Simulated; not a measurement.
Given this structure:

Space group P6_3/mmc (No. 194). a = 4.084 Å, b = 4.084 Å, c = 5.515 Å, α = 90.00°, β = 90.00°, γ = 120.00°
```csv
atom,site,symmetry,x,y,z
V,2a,-3m.,0.0000,0.0000,0.0000
Sb,2d,-6m2,0.6667,0.3333,0.2500
```

### Give a crystallographic description of this input.

The solid is VSb. Space group: P6_3/mmc (No. 194). Lattice: primitive hexagonal. The structure is of the kind named nickel arsenide (NiAs) type. With Z = 2, the cell contains 2 V, 2 Sb. Taking every contact within bonding distance, one finds V 8 and Sb 6.

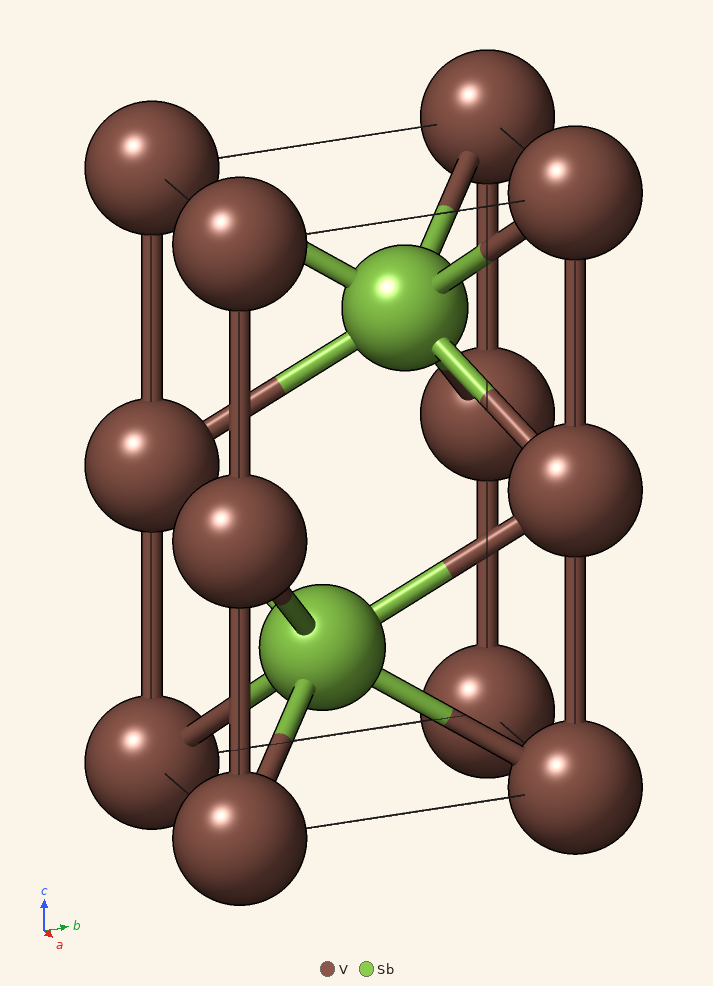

Drawn in the ball-and-stick manner and seen slightly off an axis. One conventional unit cell is framed, with atoms on its boundary repeated.

Starting structure: a structure listed in the Materials Project. Earlier steps of the study may have refined or changed the cell and positions. The program was used for an electronic-structure calculation on it.

The PBEsol single point behind this (4 atoms in its input) took 63 s on one thread of Arm Neoverse V2, with a peak memory of 0.73 GiB. The host was shared, and the program was a development build.
